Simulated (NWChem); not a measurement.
# CO (carbon monoxide) at TPSSh/6-311++G(3df,3pd)

What is the vertical ionisation energy of CO (carbon monoxide) at TPSSh/6-311++G(3df,3pd)? 

The calculation is run with NWChem 7.3.0.

3 further runs of the same task are left out: 3 set aside as unsound or not needed.

**Measured values to compare with.**

NIST CCCBDB quotes, for the gas: vertical ionisation energy 14.01 eV; dipole moment 0.11 D.

The runs below are set against these values where they give the same quantity.

## Step 1: The system as given

CO: 2 atoms, total charge 0, spin state singlet. SMILES: `[C-]#[O+]`. The shape is that of a PBE0-D4/def2-TZVP optimisation.

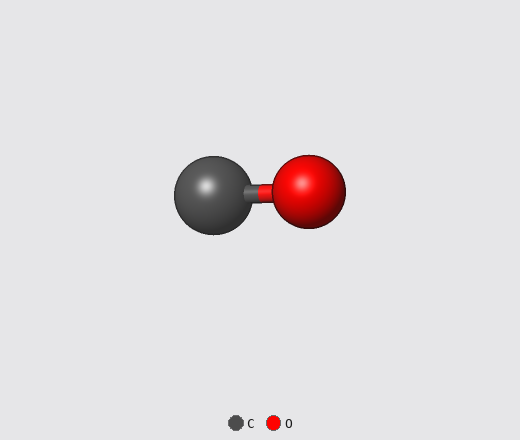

The structure, seen from a chosen angle (carbon dark grey, oxygen red).

## Step 2: The energy at TPSSh/6-311++G(3df,3pd)

mol.nw

```
echo
start mol
title "CO"
memory 2200 mb

geometry units angstrom noautosym nocenter noautoz
 C      0.479900    -0.155100     0.247200
 O     -0.479900     0.155100    -0.247200
end

basis spherical bse
 * library "6-311++G(3df,3pd)"
end

dft
 xc xctpssh
 grid fine
 convergence energy 1e-08
 maxiter 100
 mulliken
 noprint "final vectors analysis"
end

task dft energy
```

Launch:

```console
$ nwchem mol.nw > mol.out
```

The log of the run, cut to the lines that bear on the results:

```text
[...]
          Wavefunction type:  closed shell.
          No. of atoms     :     2
          No. of electrons :    14
[...]
          Charge           :     0
          Spin multiplicity:     1
[...]
          AO basis - number of functions:    78
[...]
              XC Information
              --------------
                  TPSS hybrid Method XC Functional
                     Hartree-Fock (Exact) Exchange  0.100
                  TPSS metaGGA Exchange Functional  0.900
             TPSS03 metaGGA Correlation Functional  1.000
[...]
 d= 0,ls=0.0,diis     1   -113.3041520097 -1.36D+02  8.88D-03  4.58D-01     0.6
[...]
 d= 0,ls=0.0,diis     7   -113.3533172963 -2.49D-09  5.24D-07  1.35D-09     3.6
         Total DFT energy =     -113.353317296267
      One electron energy =     -198.560235886258
           Coulomb energy =       76.504921893000
    Exchange-Corr. energy =      -13.909788234063
 Nuclear repulsion energy =       22.611784931054
[...]
      Total Density - Mulliken Population Analysis
     ---------------------------------------------
    Atom       Charge   Shell Charges
 -----------   ------   -------------------------------------------------------
    1 C    6     5.74   1.11  0.88  0.52  0.93  1.06  0.86  0.22  0.08  0.01  0.00  0.07 -0.03  0.01
    2 O    8     8.26   1.08  0.91  0.96  1.04  1.98  0.94  1.28  0.01  0.01  0.00  0.02  0.03  0.00
[...]
```

Wall time 4.5 s (1 thread of Intel Xeon Platinum 8488C (Sapphire Rapids), shared host); peak memory 0.1 GiB.

## Step 3: The doublet cation, same level

co.nw

```
start co
title "CO"
memory 2200 mb
charge 1
geometry units angstrom noautosym nocenter noautoz
  C     0.479900   -0.155100    0.247200
  O    -0.479900    0.155100   -0.247200
end
basis spherical bse
  C library "6-311++G(3df,3pd)"
  O library "6-311++G(3df,3pd)"
end
dft
  xc xctpssh
  mult 2
  grid fine
  convergence energy 1e-08
  maxiter 100
  mulliken
  noprint "final vectors analysis"
end
task dft energy
```

Launch:

```console
$ nwchem co.nw > co.out
```

The log of the run, cut to the lines that bear on the results:

```text
[...]
          Wavefunction type:  spin polarized.
          No. of atoms     :     2
          No. of electrons :    13
[...]
          Charge           :     1
          Spin multiplicity:     2
[...]
          AO basis - number of functions:    78
[...]
              XC Information
              --------------
                  TPSS hybrid Method XC Functional
                     Hartree-Fock (Exact) Exchange  0.100
                  TPSS metaGGA Exchange Functional  0.900
             TPSS03 metaGGA Correlation Functional  1.000
[...]
 d= 0,ls=0.0,diis     1   -112.4751708713 -1.35D+02  1.32D-02  1.00D+00     0.9
[...]
 d= 0,ls=0.0,diis    12   -112.8419467307 -4.99D-11  2.66D-08  1.57D-11     8.5
[...]
         Total DFT energy =     -112.841946730726
      One electron energy =     -192.817762149953
           Coulomb energy =       70.921698334006
    Exchange-Corr. energy =      -13.557667845833
 Nuclear repulsion energy =       22.611784931054
[...]
      Total Density - Mulliken Population Analysis
     ---------------------------------------------
    Atom       Charge   Shell Charges
 -----------   ------   -------------------------------------------------------
    1 C    6     5.01   1.11  0.88  0.54  0.86  1.09  0.36  0.12  0.01  0.01  0.00  0.07 -0.03  0.01
    2 O    8     7.99   1.09  0.91  0.92  1.09  1.91  0.93  1.10  0.01 -0.04  0.00  0.02  0.04  0.00
[...]
      <S2> =      0.7710 (Exact =     0.7500)
[...]
```

It took 9.3 s on 1 thread of Intel Xeon Platinum 8488C (Sapphire Rapids), shared host; peak memory 0.1 GiB.

## Step 4: Summary of results

At TPSSh/6-311++G(3df,3pd):

```
                                          quantity          value
                          singlet CO: total energy  -113.35332 Eh
                         singlet CO: dipole moment         0.16 D
                      doublet cation: total energy  -112.84195 Eh
                              doublet cation: ⟨S²⟩          0.771
vertical ionisation energy (to the doublet cation)      13.915 eV
```

Removing an electron at fixed nuclei costs 13.92 eV (321 kcal/mol). The measured vertical value is 14.01 eV (NIST CCCBDB): this level is 0.09 eV (0.7 %) too low. At TPSSh/6-311++G(3df,3pd): The measured dipole moment is 0.11 D (NIST CCCBDB); the computed value is 0.05 D (45 %) too high.
